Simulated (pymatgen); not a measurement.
# How thermal motion changes the powder pattern of LiMnO₂

LiMnO₂ in the triclinic space group P1, a = 2.816 Å, b = 3.111 Å, c = 5.066 Å, α = 93.3°, β = 90.1° and γ = 116.6° (computed by DFT). The lines were computed for Mo Kα radiation (0.7107 Å) by kinematic theory, once with the atoms at rest and then with B factors that average 1.27 Å², 2.54 Å² and 5.08 Å². Each pattern is scaled to its strongest line; the right panel compares each line with its height for atoms at rest, relative to the line at the lowest angle.

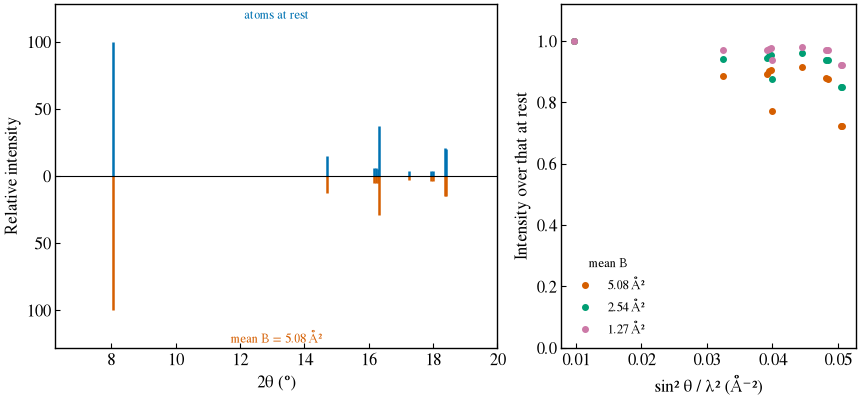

Thermal motion leaves every line where it is and weakens it by exp(−2B sin² θ/λ²), the more the higher the angle. (11̄1̄) at 18.41°, the line at the highest angle that all runs share, keeps 72 % of its intensity when B averages 5.08 Å², measured against (001) at 8.06°. The formula with that mean B gives 66 %. The difference comes from the atoms' unlike B factors, which weigh differently in each line. The structure is taken as given: this run doesn't tell whether it is the form that the compound takes at room conditions.

Wall times of the underlying runs (pymatgen, X-ray powder pattern, LiMnO2): 4 runs, 1.5 s each, on 1 thread of Arm Neoverse V1, shared host.
